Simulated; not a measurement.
# Single-point calculation of K

The run: single-point calculation of K (Fm-3m, 1 atom in the cell). Method and program: DFT PBE, scalar-relativistic, plane waves, PAW; levels and slopes on a dense k mesh at the converged density, no spin polarisation.

The structure derives from a Materials Project entry. Figures and captions count atoms from 1; the log counts them from 0 in places.

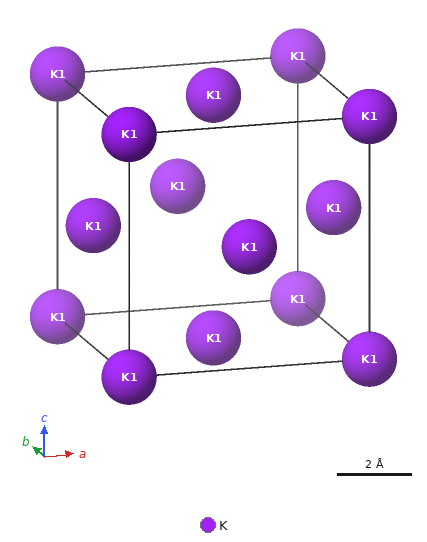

Fig. 1: The input geometry (ball-and-stick view of the cell 4 times as large as that of the calculation, set on its symmetry axes, seen slightly off an axis; atoms are numbered from 1 in the order of the input).

### Input file
```yaml
crystal:
  lattice:
    - [0.0, 3.39187282, 3.39187282]
    - [3.39187282, 0.0, 3.39187282]
    - [3.39187282, 3.39187282, 0.0]
  atoms:
    - { symbol: K, position: [0.0, 0.0, 0.0] }
basis:
  ecutwfc: 420
kpoints:
  mp_grid: { grid: [10, 10, 10] }
hamiltonian:
  xc: pbe
scf:
  occupations: { method: gaussian, width: 0.05 }
output:
  forces: true
  eigenvalues: true
  eigenstates:
    nscf_kmesh: { grid: [30, 30, 30] }
    top_band: c6
    de_dk: true
    localisation: false
  stress: true
checkpoint:
  write: ck
  compress: false
  write_wavefunctions: false
  write_every: 100000
```

Machine: 1 thread of Arm Neoverse V2, 24 GiB of memory available, shared host.

Launch command:
```bash
dft run input.yaml --threads 1 --pin off --max-ram 3072MiB --backend cpu --events-out ev --progress --plain --runs-dir out
```

### What the program printed
```
Engine: dft, aarch64-unknown-linux-gnu
Pseudopotentials: kind: paw
Pseudopotential: K, paw, valence charge 9, recommended cutoff 420 eV (normal), K.paw
Functional definition: PBE
  parameter kappa = 0.804
  parameter beta = 0.06672455060314922
  exchange = pbe_x(kappa = kappa, mu = beta*pi^2/3)
  correlation = pbe_c(beta = beta)
Crystal: 1 atoms, lattice volume = 78.046 Å³
Basis set: ecut = 420 eV, 1471 PW (Γ), exchange–correlation on 72×72×72 points (8 copies of the dense FFT grid, shifted against one another)
Bands: 9, of which v1, the nominal top of the filled ones, is band 5 counted from 1 (4 counted from 0)
Symmetry: 48 space group operations
Space group: Fm-3m (ITA 225), of the structure as read, at distance tolerance 4.3e-5 Å
k-points: 47 of 1000
Non-local potential: K, projectors of the file, l = 0: 3, l = 1: 2, l = 2: 2
PAW form: soft (Blöchl's): semilocal exchange-correlation on the pseudo side does not see the compensation charge
PAW one-centre angular grid: K, 110 points (default); XC on 64 Gauss nodes
Initial density: superposition of atomic densities (neutral atoms: chi_scale 0, normalization atom), corrected by the library's trained network
Initial wavefunctions: pseudopotential atomic-orbital guess
Functional: x = pbe(κ = 0.804, μ = 0.2195149727645171), c = pbe(β = 0.06672455060314922)
SCF iter   1: F=—  HF=-1537.782164 eV  |F-HF|=—  |Δ(HF+E_count)|=         —  Δρ=3.29e-4  dr2=7.36e-5  ethr=1.77e-3  ⟨swp⟩=5.2  Hψ=3165  notcnv=0
preconditioner: auto → none  [insulator: Δε(μ)=0.143 eV  Ē_g=3.904 eV  σ=0.050 eV  W_gap=0.54  n_scr=14 (ndim 8)  ℏωp=4.2 eV  f_vac=0.000  D(μ)=1.61/eV (n_scr^D=14)  ε∞_Penn≈2.2]
SCF iter   2: F=—  HF=-1537.781872 eV  |F-HF|=—  |Δ(HF+E_count)|=   2.91e-4  Δρ=1.97e-4  dr2=3.67e-5  ethr=8.18e-7  ⟨swp⟩=2.0  Hψ=1013  notcnv=0
SCF iter   3: F=—  HF=-1537.781938 eV  |F-HF|=—  |Δ(HF+E_count)|=   6.56e-5  Δρ=1.99e-4  dr2=2.55e-5  ethr=4.08e-7  ⟨swp⟩=2.0  Hψ=618  notcnv=0
SCF iter   4: F=—  HF=-1537.781928 eV  |F-HF|=—  |Δ(HF+E_count)|=   9.54e-6  Δρ=7.48e-5  dr2=3.87e-6  ethr=2.84e-7  ⟨swp⟩=2.0  Hψ=592  notcnv=0
SCF iter   5: F=—  HF=-1537.781926 eV  |F-HF|=—  |Δ(HF+E_count)|=   2.43e-6  Δρ=2.21e-5  dr2=3.19e-7  ethr=4.30e-8  ⟨swp⟩=2.0  Hψ=616  notcnv=0
SCF iter   6: F=—  HF=-1537.781926 eV  |F-HF|=—  |Δ(HF+E_count)|=   4.30e-7  Δρ=7.19e-6  dr2=3.42e-8  ethr=3.55e-9  ⟨swp⟩=2.7  Hψ=617  notcnv=0
SCF iter   7: F=—  HF=-1537.781926 eV  |F-HF|=—  |Δ(HF+E_count)|=   1.64e-8  Δρ=1.53e-6  dr2=1.55e-9  ethr=3.80e-10  ⟨swp⟩=2.0  Hψ=546  notcnv=0
SCF iter   8: F=—  HF=-1537.781926 eV  |F-HF|=—  |Δ(HF+E_count)|=  7.88e-10  Δρ=3.27e-7  dr2=7.06e-11  ethr=1.72e-11  ⟨swp⟩=2.0  Hψ=551  notcnv=0
SCF iter   9: F=-1537.781926 eV  HF=-1537.781926 eV  |F-HF|=9.09e-13  |Δ(HF+E_count)|=  3.68e-11  Δρ=3.35e-8  dr2=7.18e-13  ethr=1.00e-12  ⟨swp⟩=5.9  Hψ=1696  notcnv=0
SCF 1 converged in 9 iterations: F = -1537.781926 eV  dr2 = 7.18e-13
  greatest PAW one-centre occupation: 0.988 electrons in one spin orbital (limit 2), on the K atom at site 0 (counted from 0), in its partial waves of l = 0
```

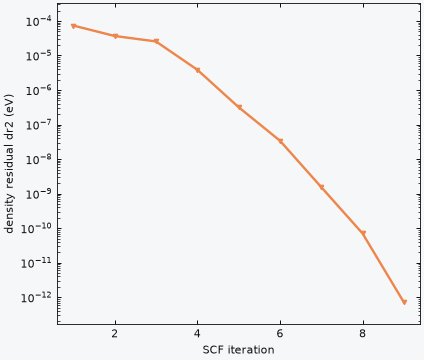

Fig. 2: Convergence of the self-consistent field: density residual dr2 against the SCF iteration. The residual falls at every step.

```
NSCF: frozen V_eff on 752 k-points
SCF converged after 9 iterations
Free energy (F): -1537.781926 eV
Harris-Foulkes:  -1537.781926 eV  (|F-HF|=9.09e-13)
Internal energy: -1537.779916 eV  (E = F + TS)
E sigma→0 (E₀):  -1537.780921 eV
Entropy (-TS):   -0.002011 eV (-2.011 meV/atom)
Fermi energy:    1.478526 eV
--- Per-component energies (eV) ---
  E_band       = -145.200873
  E_kinetic    = 252.082449
  E_local      = -767.820029  (includes V_loc(G=0)·N_el)
  E_nonlocal   = 12.902883
  E_hartree    = 274.729908
  E_xc         = -133.689333
  E_vxc        = -162.948208  (∫ρ·V_xc dr)
  E_paw        = -781.833964  (= ΣΔE_a)
  E_vpaw       = -28.877758  (= ΣTr[D̂ρ^β])
  E_aug_tail   = -0.000003  (compensation charges beyond the density's cutoff)
  E_ewald      = -394.151826
  E_smearing   = -0.002011  (= −TS)
  E_closure    = -0.000000  (closes the sum)
  Σ components = -1537.781926   (vs F -1537.781926, Δ=0.00e0)
--- Forces (eV/Å), atoms counted from 1 ---
  atom   1  K     -0.00000000    -0.00000000     0.00000000
  max |Σ_I F_I| component: 1.75e-32 eV/Å
--- Stress (GPa, compression-positive) ---
       -0.172165       0.000000       0.000000
       -0.000000      -0.172165       0.000000
        0.000000       0.000000      -0.172165
  P = ⅓ Tr σ = -0.1722 GPa (-1.722 kbar)
--- Band table (eV; the first three rows and the last of 47) ---
  k-point 0: bands = ["-30.6351", "-14.0899", "-14.0899", "-14.0899", "-0.5479", "5.6692", "5.6692", "5.6692", "6.8553"]
  k-point 1: bands = ["-30.6348", "-14.0951", "-14.0907", "-14.0907", "-0.4360", "5.3513", "5.7099", "5.7099", "6.7582"]
  k-point 2: bands = ["-30.6341", "-14.1086", "-14.0925", "-14.0925", "-0.1067", "4.6398", "5.7514", "5.7514", "6.6670"]
  k-point 46: bands = ["-30.6314", "-14.1298", "-14.1203", "-14.1101", "2.8856", "3.0815", "3.3679", "4.4952", "7.0680"]
--- Fermi surface from the table of eigenstates, both spin states counted (twice the sheets' area in a run without spin) ---
  How far the three rows differ hints at the mesh's error and does not bound it.
  reading                E - E_F (eV)   area (Å⁻²)  resistivity times mean free path along x, y, z (Ω·m²), under one mean free path over the surface
  by tetrahedra                0.0610       13.174  2.3206e-15  2.3206e-15  2.3206e-15
  by the states' slopes        0.0560       13.158  2.3234e-15  2.3234e-15  2.3234e-15
  on every second point        0.0693       13.183  2.3189e-15  2.3189e-15  2.3189e-15
```

### Results in brief

| quantity | value |
| --- | --- |
| outcome | converged |
| space group (tolerance 0.01 Å) | Fm-3m (225) |
| electrons treated | 9 |
| free energy | −1537.7819 eV |
| Fermi energy | 1.479 eV |
| pressure | −0.17 GPa |
| largest force (length of the vector) | under 0.001 eV/Å |
| wall time | 18 s |
| peak memory | 0.58 GiB |
